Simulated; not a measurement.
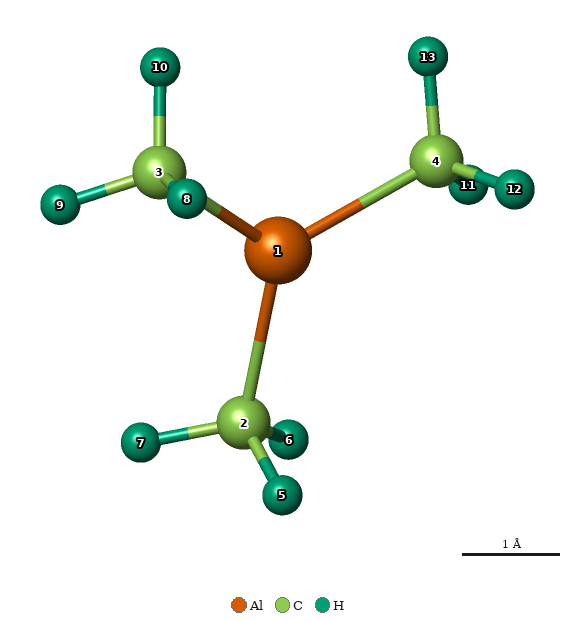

**Figure 1.** The structure (ball-and-stick view, seen at a tilt; atoms are numbered from 1 in the order of the input). Sticks mark near contacts.

Single-point calculation of C3H9Al

- system: C3H9Al
- method: RKS BLYP-D4/def2-TZVPP

The geometry comes from this level: PBE0-D4/def2-TZVP.

Input
```yaml
crystal:
  periodic: [false, false, false]
  atoms:
    - {symbol: Al, position_ang: [-0.055989, -1.452476, -0.479016]}
    - {symbol: C, position_ang: [1.157309, -1.500535, 1.057757]}
    - {symbol: C, position_ang: [0.626083, -0.955886, -2.246514]}
    - {symbol: C, position_ang: [-1.923829, -2.002225, -0.267633]}
    - {symbol: H, position_ang: [1.654041, -2.477482, 1.110390]}
    - {symbol: H, position_ang: [0.639936, -1.362211, 2.011102]}
    - {symbol: H, position_ang: [1.952543, -0.752751, 0.989561]}
    - {symbol: H, position_ang: [0.986349, -1.849389, -2.771672]}
    - {symbol: H, position_ang: [1.471417, -0.264122, -2.194532]}
    - {symbol: H, position_ang: [-0.141418, -0.509422, -2.884932]}
    - {symbol: H, position_ang: [-2.320633, -1.769587, 0.724656]}
    - {symbol: H, position_ang: [-2.008526, -3.089513, -0.388196]}
    - {symbol: H, position_ang: [-2.585481, -1.553317, -1.013481]}
basis:
  gaussian: {orbitals: def2-TZVPP}
hamiltonian: {xc: {name: BLYP}, dispersion: d4}
```

Launch command:
```bash
dft run in.yaml --threads 5 --pin off --events-out ev --progress --plain --max-ram 66560MiB --backend cpu
```

Output
```
Functional definition: BLYP
  name "BLYP"
  cite "Becke, Phys. Rev. A 38, 3098 (1988) doi:10.1103/PhysRevA.38.3098"
  cite "Lee, Yang & Parr, Phys. Rev. B 37, 785 (1988) doi:10.1103/PhysRevB.37.785"
  parameter beta = 0.0042
  parameter a = 0.04918
  parameter b = 0.132
  parameter c = 0.2533
  parameter d = 0.349
  exchange = b88_x(beta = beta)
  correlation = lyp_c(a = a, b = b, c = c, d = d)
1340 factors; their error is unknown
mean field evaluation 1: about -9825.6872 eV, gradient 1.1e2 eV
mean field evaluation 2: about -9785.5591 eV, gradient 1.5e2 eV
mean field evaluation 4: about -9854.8586 eV, gradient 4.5e0 eV
mean field evaluation 8: about -9854.9220 eV, gradient 3.3e-2 eV
mean field evaluation 16: about -9854.8951 eV, gradient 3.9e-5 eV
mean field -9854.89513862 eV, -362.1607164566 hartree, gradient 3.9e-5 eV, S^2 0.000000; 0 other end points of the search recorded, 0 dependent functions left out
reference -9854.89556837 eV, -362.1607322495 hartree; 20, 20 occupied and 241, 241 virtual orbitals, 1340 factors
Total energy: -9855.32990908 eV, -362.1766939762 hartree
```

Key numbers

```csv
quantity,value
outcome,converged
total energy,−9855.3299 eV
mean-field energy,−9854.8956 eV
dispersion energy,−0.4343 eV
SCF solution under orbital rotations,stable
hardware,"5 CPU threads, shared host"
wall time,1.9 s (CPU time 5.2 s)
peak memory,1.3 GiB
```

Hardware: 5 threads of AMD EPYC 7R13. The machine was shared with other jobs. The program was a development build.
